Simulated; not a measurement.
# Electronic density of states of CsI

CsI in the cubic space group Pm3̄m, with a = 4.567 Å. Calculated with the PBE functional and spin–orbit coupling (a plane-wave cutoff of 420 eV and 6 × 6 × 6 k-points); the density of states was taken on 10 × 10 × 10 k-points. The curves are smoothed (Gaussian, σ = 0.12 eV). Zero is the top of the valence band. Much of the empty weight without a curve is what the projection leaves unassigned; part of that should be Cs 5d, which it lacks.

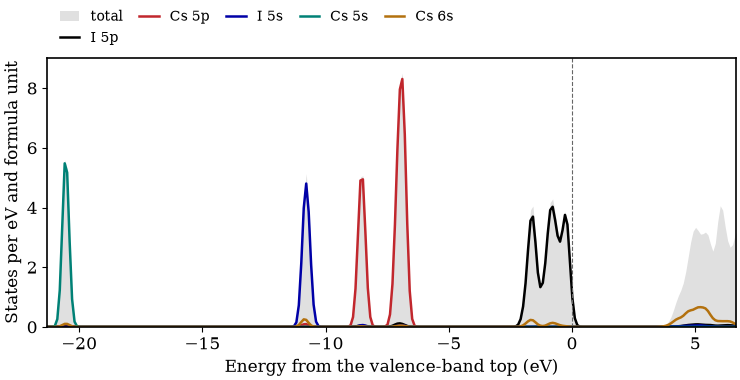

At the top of the valence band, within 1 eV of its edge, the states are nearly all I 5p (95 %). The gap is 3.6 eV wide. Five groups of filled states stand apart in the plot, at least 1.0 eV from each other: 6 electrons per formula unit between −2.1 and 0.0 eV (I 5p leads), 4 electrons per formula unit between −7.3 and −6.6 eV (Cs 5p leads), 2 electrons per formula unit between −8.8 and −8.3 eV (Cs 5p leads), 2 electrons per formula unit between −11.0 and −10.5 eV (I 5s leads) and 2 electrons per formula unit between −20.7 and −20.4 eV (Cs 5s leads).

PBE as a rule gives too small a gap.

Measured cost: 31 s on 2 threads of Intel Xeon 6975P-C (Granite Rapids), shared host (SCF, bands and DOS, PBE, spin-orbit, CsI, 2 atoms, k-mesh 6×6×6, cutoff 420 eV, dense mesh 10×10×10).
